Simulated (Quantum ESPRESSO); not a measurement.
**BaCoS2: parallel and opposed starts**

Does BaCoS2 prefer parallel or opposed moments, or none?

Main program and level: Quantum ESPRESSO 7.5; PBE with U = 3.5 eV on Co d (ortho-atomic projectors); plane waves with GBRV 1.5 PBE potentials, no spin-orbit coupling.

### 1. Set-up

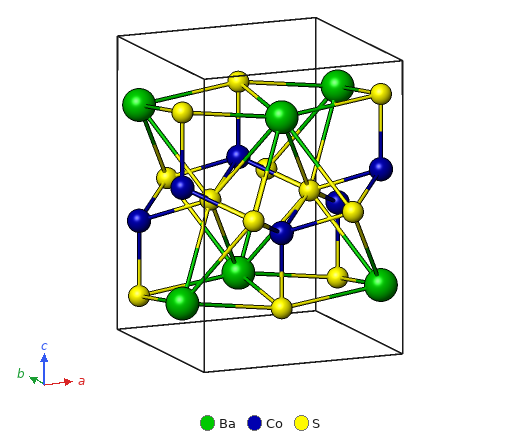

The starting structure, seen slightly off an axis (barium green, cobalt blue, sulfur yellow). This picture shows the conventional cell, with its axes. Some periodic images of atoms are drawn too.

The cell comes from the Crystallography Open Database.

### 2. Run 1 (ferro ++)

The signs are those of the starting moments on the seeded atoms, the atoms that are given a moment.

pw.in

```
&CONTROL
  calculation = 'scf'
  prefix = 'pwscf'
  outdir = './tmp'
  pseudo_dir = './pseudo'
  disk_io = 'nowf'
/
&SYSTEM
  ibrav = 0
  celldm(1) = 8
  nat = 8
  ntyp = 3
  ecutwfc = 40
  ecutrho = 280
  nbnd = 54
  occupations = 'smearing'
  smearing = 'fd'
  degauss = 0.00367493
  nspin = 2
  starting_magnetization(1) = 0
  starting_magnetization(2) = 0.1765
  starting_magnetization(3) = 0
/
&ELECTRONS
  conv_thr = 1.6d-08
  electron_maxstep = 150
  mixing_beta = 0.3
/
ATOMIC_SPECIES
Ba    137.3270 ba_pbe_v1.uspp.F.UPF
Co     58.9332 co_pbe_v1.2.uspp.F.UPF
S      32.0600 s_pbe_v1.4.uspp.F.UPF
CELL_PARAMETERS alat
   0.7607683054095   -0.7668272397966    0.0000000000000
   0.7607683054095    0.7668272397966    0.0000000000000
   0.0000000000000    0.0000000000000    2.1119106737286
ATOMIC_POSITIONS crystal
Ba      0.7500000000    0.2500000000    0.1981000000
Ba      0.2500000000    0.7500000000    0.8019000000
Co      0.7500000000    0.2500000000    0.5932000000
Co      0.2500000000    0.7500000000    0.4068000000
S       0.7500000000    0.2500000000    0.8496000000
S       0.2500000000    0.7500000000    0.1504000000
S       0.7500000000    0.7500000000    0.5000000000
S       0.2500000000    0.2500000000    0.5000000000
K_POINTS automatic
6 6 6 0 0 0
HUBBARD {ortho-atomic}
U Co-3d 3.5000
```

Started as:

```bash
OMP_NUM_THREADS=1 mpirun -n 4 pw.x -nk 4 -in pw.in > pw.out
```

Log:

```text
Program PWSCF v.7.5 starts

     Message from routine setup:
     using ibrav=0 with symmetry is DISCOURAGED, use correct ibrav instead

     K-points division:     npool     =       4
     Subspace diagonalization in iterative solution of the eigenvalue problem:

     G-vector sticks info
     --------------------
     sticks:   dense  smooth     PW     G-vecs:    dense   smooth      PW
     Sum        1657     949    281                99833    43153    6917

     Using Slab Decomposition

     bravais-lattice index     =            0
     lattice parameter (alat)  =       8.0000  a.u.
     unit-cell volume          =    1261.6109 (a.u.)^3
     number of atoms/cell      =            8
     number of atomic types    =            3
     number of electrons       =        78.00
     number of Kohn-Sham states=           54
     kinetic-energy cutoff     =      40.0000  Ry
     charge density cutoff     =     280.0000  Ry
     scf convergence threshold =      1.6E-08
     mixing beta               =       0.3000
     number of iterations used =            8  plain     mixing
     Exchange-correlation=  SLA  PW   PBX  PBC
                           (   1   4   3   4   0   0   0)
     Hubbard projectors: ortho-atomic
     Hubbard parameters of DFT+U (Dudarev formulation) in eV:
     U(Co-3d) =  3.5000

     Internal variables: lda_plus_u =T, lda_plus_u_kind = 0

     Internal variables: orbital_resolved =F, hub_pot_fix =F, apply_U = F

     celldm(1)=   8.000000  celldm(2)=   0.000000  celldm(3)=   0.000000
     celldm(4)=   0.000000  celldm(5)=   0.000000  celldm(6)=   0.000000

     crystal axes: (cart. coord. in units of alat)
               a(1) = (   0.760768  -0.766827   0.000000 )
               a(2) = (   0.760768   0.766827   0.000000 )
               a(3) = (   0.000000   0.000000   2.111911 )

     reciprocal axes: (cart. coord. in units 2 pi/alat)
               b(1) = (  0.657230 -0.652037  0.000000 )
               b(2) = (  0.657230  0.652037 -0.000000 )
               b(3) = ( -0.000000  0.000000  0.473505 )

     PseudoPot. # 1 for Ba read from file:
     ba_pbe_v1.uspp.F.UPF
     Pseudo is Ultrasoft + core correction, Zval = 10.0
     Generated by new atomic code, or converted to UPF format
     Using radial grid of  907 points,  7 beta functions with:
                l(1) =   0
                l(2) =   0
                l(3) =   1
                l(4) =   1
                l(5) =   2
                l(6) =   2
                l(7) =   3
     Q(r) pseudized with  6 coefficients,  rinner =    1.700   1.700   1.700
                                                       1.700   1.700   1.700
                                                       1.700

     PseudoPot. # 2 for Co read from file:
     co_pbe_v1.2.uspp.F.UPF
     Pseudo is Ultrasoft + core correction, Zval = 17.0
     Generated by new atomic code, or converted to UPF format
     Using radial grid of  863 points,  6 beta functions with:
                l(1) =   0
                l(2) =   0
                l(3) =   1
                l(4) =   1
                l(5) =   2
                l(6) =   2
     Q(r) pseudized with  8 coefficients,  rinner =    1.200   1.200   1.200
                                                       1.200   1.200

     PseudoPot. # 3 for S  read from file:
     s_pbe_v1.4.uspp.F.UPF
     Pseudo is Ultrasoft + core correction, Zval =  6.0
     Generated by new atomic code, or converted to UPF format
     Using radial grid of  907 points,  6 beta functions with:
                l(1) =   0
                l(2) =   0
                l(3) =   1
                l(4) =   1
                l(5) =   2
                l(6) =   2
     Q(r) pseudized with  8 coefficients,  rinner =    1.300   1.300   1.300
                                                       1.300   1.300

     atomic species   valence    mass     pseudopotential
     Ba               10.00   137.32700     Ba( 1.00)
     Co               17.00    58.93320     Co( 1.00)
     S                 6.00    32.06000     S ( 1.00)

     Starting magnetic structure
     atomic species   magnetization
     Ba              0.000
     Co              0.176
     S               0.000

      8 Sym. Ops., with inversion, found ( 4 have fractional translation)

   Cartesian axes

     site n.     atom                  positions (alat units)
         1        Ba     tau(   1) = (   0.7607683  -0.3834136   0.4183695  )
         2        Ba     tau(   2) = (   0.7607683   0.3834136   1.6935412  )
         3        Co     tau(   3) = (   0.7607683  -0.3834136   1.2527854  )
         4        Co     tau(   4) = (   0.7607683   0.3834136   0.8591253  )
         5        S      tau(   5) = (   0.7607683  -0.3834136   1.7942793  )
         6        S      tau(   6) = (   0.7607683   0.3834136   0.3176314  )
         7        S      tau(   7) = (   1.1411525  -0.0000000   1.0559553  )
         8        S      tau(   8) = (   0.3803842   0.0000000   1.0559553  )

     number of k points=    52  Fermi-Dirac smearing, width (Ry)=  0.0037
                       cart. coord. in units 2pi/alat
        k(    1) = (   0.0000000   0.0000000   0.0000000), wk =   0.0046296
        k(    2) = (   0.0000000   0.0000000   0.0789175), wk =   0.0092593
        k(    3) = (   0.0000000   0.0000000   0.1578350), wk =   0.0092593
        k(    4) = (   0.0000000   0.0000000  -0.2367524), wk =   0.0046296
        k(    5) = (   0.1095384   0.1086729   0.0000000), wk =   0.0185185
        [... 47 further k-points ...]

     Dense  grid:    99833 G-vectors     FFT dimensions: (  48,  48,  90)

     Smooth grid:    43153 G-vectors     FFT dimensions: (  36,  36,  72)

     Check: negative core charge=   -0.000011
     Generating pointlists ...
     new r_m :   0.3036 (alat units)  2.4288 (a.u.) for type    1
     new r_m :   0.2234 (alat units)  1.7869 (a.u.) for type    2
     new r_m :   0.2234 (alat units)  1.7869 (a.u.) for type    3

     Initial potential from superposition of free atoms

     starting charge      75.9698, renormalised to      78.0000

     negative rho (up, down):  9.787E-02 9.787E-02

     STARTING HUBBARD OCCUPATIONS:

     =================== HUBBARD OCCUPATIONS ===================
     ------------------------ ATOM    3 ------------------------
     Tr[ns(  3)] (up, down, total) =   5.00000  2.00000  7.00000
     Atomic magnetic moment for atom   3 =   3.00000
     [... lines left out ...]
     ------------------------ ATOM    4 ------------------------
     Tr[ns(  4)] (up, down, total) =   5.00000  2.00000  7.00000
     Atomic magnetic moment for atom   4 =   3.00000
     [... lines left out ...]
     Number of occupied Hubbard levels =   14.0000

     Atomic wfc used for Hubbard projectors are orthogonalized

     Starting wfcs are   68 randomized atomic wfcs

     Self-consistent Calculation

     iteration #  1     ecut=    40.00 Ry     beta= 0.30
     Davidson diagonalization with overlap
     ethr =  1.00E-02,  avg # of iterations =  4.0

     =================== HUBBARD OCCUPATIONS ===================
     ------------------------ ATOM    3 ------------------------
     Tr[ns(  3)] (up, down, total) =   4.73605  1.25654  5.99259
     Atomic magnetic moment for atom   3 =   3.47950
     [... lines left out ...]
     ------------------------ ATOM    4 ------------------------
     Tr[ns(  4)] (up, down, total) =   4.73605  1.25654  5.99259
     Atomic magnetic moment for atom   4 =   3.47950
     [... lines left out ...]
     Number of occupied Hubbard levels =   11.9852

     negative rho (up, down):  9.414E-02 9.372E-02

     total energy              =    -832.16965255 Ry
     estimated scf accuracy    <       6.67731727 Ry

     total magnetization       =     6.50 Bohr mag/cell
     absolute magnetization    =     7.59 Bohr mag/cell

     iteration #  2     ecut=    40.00 Ry     beta= 0.30
     Davidson diagonalization with overlap
     ethr =  8.56E-03,  avg # of iterations =  2.6

     negative rho (up, down):  9.328E-02 9.293E-02

     total energy              =    -832.72215137 Ry
     estimated scf accuracy    <      14.37425141 Ry

     total magnetization       =     1.75 Bohr mag/cell
     absolute magnetization    =     1.84 Bohr mag/cell

     iteration #  3     ecut=    40.00 Ry     beta= 0.30
     Davidson diagonalization with overlap
     ethr =  8.56E-03,  avg # of iterations =  1.6

     negative rho (up, down):  9.182E-02 9.132E-02

     total energy              =    -834.13257423 Ry
     estimated scf accuracy    <       0.58511055 Ry

     total magnetization       =     5.77 Bohr mag/cell
     absolute magnetization    =     6.11 Bohr mag/cell

     [... further iterations left out ...]

     iteration # 18     ecut=    40.00 Ry     beta= 0.30
     Davidson diagonalization with overlap
     ethr =  8.75E-09,  avg # of iterations =  1.6

     negative rho (up, down):  8.752E-02 8.781E-02

     total energy              =    -834.33902411 Ry
     estimated scf accuracy    <       0.00000057 Ry

     total magnetization       =     5.87 Bohr mag/cell
     absolute magnetization    =     5.97 Bohr mag/cell

     iteration # 19     ecut=    40.00 Ry     beta= 0.30
     Davidson diagonalization with overlap
     ethr =  7.30E-10,  avg # of iterations =  2.5

     negative rho (up, down):  8.751E-02 8.780E-02

     total energy              =    -834.33902460 Ry
     estimated scf accuracy    <       0.00000012 Ry

     total magnetization       =     5.87 Bohr mag/cell
     absolute magnetization    =     5.97 Bohr mag/cell

     iteration # 20     ecut=    40.00 Ry     beta= 0.30
     Davidson diagonalization with overlap
     ethr =  1.48E-10,  avg # of iterations =  2.1

     negative rho (up, down):  8.752E-02 8.780E-02

     total energy              =    -834.33902465 Ry
     estimated scf accuracy    <       0.00000005 Ry

     total magnetization       =     5.87 Bohr mag/cell
     absolute magnetization    =     5.97 Bohr mag/cell

     iteration # 21     ecut=    40.00 Ry     beta= 0.30
     Davidson diagonalization with overlap
     ethr =  6.41E-11,  avg # of iterations =  2.0

     negative rho (up, down):  8.752E-02 8.781E-02

     Magnetic moment per site  (integrated on atomic sphere of radius R)
     atom   1 (R=0.304)  charge=  7.3946  magn=  0.0054
     atom   2 (R=0.304)  charge=  7.3946  magn=  0.0054
     atom   3 (R=0.223)  charge= 14.9403  magn=  2.4731
     atom   4 (R=0.223)  charge= 14.9403  magn=  2.4731
     atom   5 (R=0.223)  charge=  3.8021  magn=  0.0587
     atom   6 (R=0.223)  charge=  3.8021  magn=  0.0587
     atom   7 (R=0.223)  charge=  3.8221  magn=  0.1456
     atom   8 (R=0.223)  charge=  3.8221  magn=  0.1456

     End of self-consistent calculation

     =================== HUBBARD OCCUPATIONS ===================
     ------------------------ ATOM    3 ------------------------
     Tr[ns(  3)] (up, down, total) =   4.94010  2.39995  7.34005
     Atomic magnetic moment for atom   3 =   2.54015
     [... lines left out ...]
     ------------------------ ATOM    4 ------------------------
     Tr[ns(  4)] (up, down, total) =   4.94010  2.39995  7.34005
     Atomic magnetic moment for atom   4 =   2.54015
     [... lines left out ...]
     Number of occupied Hubbard levels =   14.6801

     Number of k-points >= 100: set verbosity='high' to print the bands.

     the Fermi energy is     9.1691 ev

!    total energy              =    -834.33902467 Ry
     estimated scf accuracy    <          7.2E-09 Ry
     smearing contrib. (-TS)   =      -0.00083716 Ry
     internal energy E=F+TS    =    -834.33818751 Ry

     The total energy is F=E-TS. E is the sum of the following terms:
     one-electron contribution =    -689.95877942 Ry
     hartree contribution      =     376.02602278 Ry
     xc contribution           =    -154.94541411 Ry
     ewald contribution        =    -365.59050443 Ry
     Hubbard energy            =       0.13048768 Ry

     total magnetization       =     5.87 Bohr mag/cell
     absolute magnetization    =     5.97 Bohr mag/cell

     convergence has been achieved in  21 iterations

=------------------------------------------------------------------------------=
   JOB DONE.
=------------------------------------------------------------------------------=
```

It took 5.9 min on 4 MPI ranks of Arm Neoverse V1, shared host; peak memory 1.6 GiB.

Spin moment in the atom's sphere by atom:

```
atom  spin moment in the atom's sphere (μB)
 Ba1                                   0.01
 Ba2                                   0.01
 Co3                                   2.47
 Co4                                   2.47
  S5                                   0.06
  S6                                   0.06
  S7                                   0.15
  S8                                   0.15
```

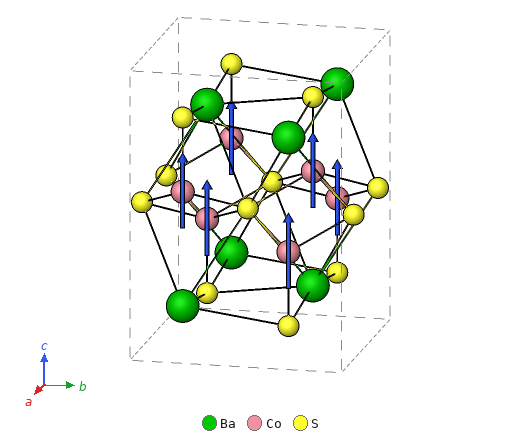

Spin moment in the atom's sphere as arrows, the longest 2.47 μB. Up and down stand for the sign. Arrows give size and sign along the axis of quantisation, drawn up and down the page. Some periodic images of atoms are drawn too.

Read from the output:

```yaml
smearing_term_ts: 0.01139 eV
magnetization: 5.871 μB
absolute_magnetization: 5.969 μB
final_state: ferromagnetic
```

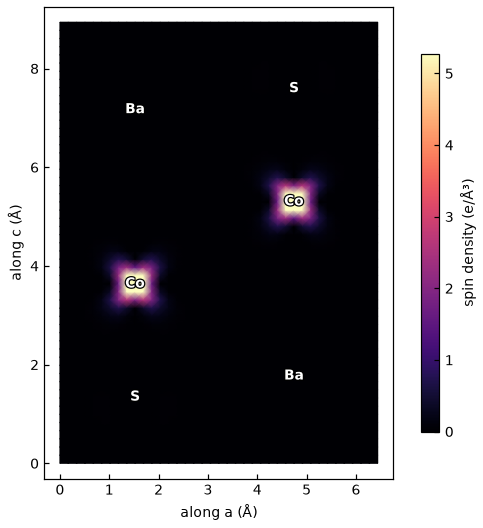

Spin density in the ac plane of the conventional cell at fractional y = 0.250, with atoms of Ba and Co and S within 0.2 Å of it. The map starts off the cell's origin, so that atoms lie inside it.

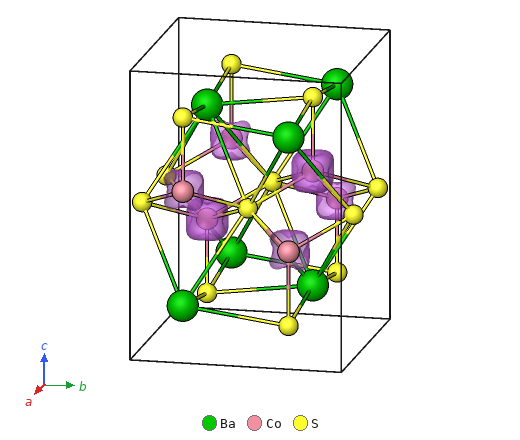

Surface of spin density = 0.38 e/Å³, which holds about 70 % of the integral of its size.

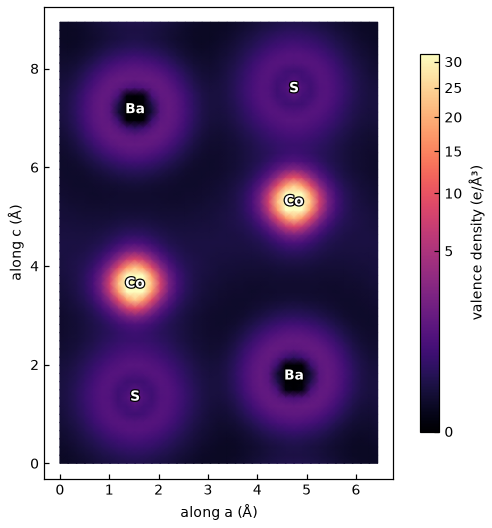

Valence density in the ac plane of the conventional cell at fractional y = 0.250, with atoms of Ba and Co and S within 0.2 Å of it. It is the smooth field of the valence electrons, not physical close to the nuclei. The map starts off the cell's origin, so that atoms lie inside it. The colour scale is stretched toward low values.

(Continued in part 2 of 2.)

[Logs and program files are shortened in this print: banners, set-up blocks, solver, clock and traceback lines can be left out without a mark of their own.]

[Logs are printed without paths, hosts, clocks, repeated set-up lines and the standing remarks that a program may print on its own settings, such as how far it seeks lower states.]

[Hosts, paths, dates, database ids (printed as entryN), source tags and the programs' standing remarks are cut or masked in the printed files.]

[Where a cell is said to come from a database of computed structures, the database is the Materials Project.]
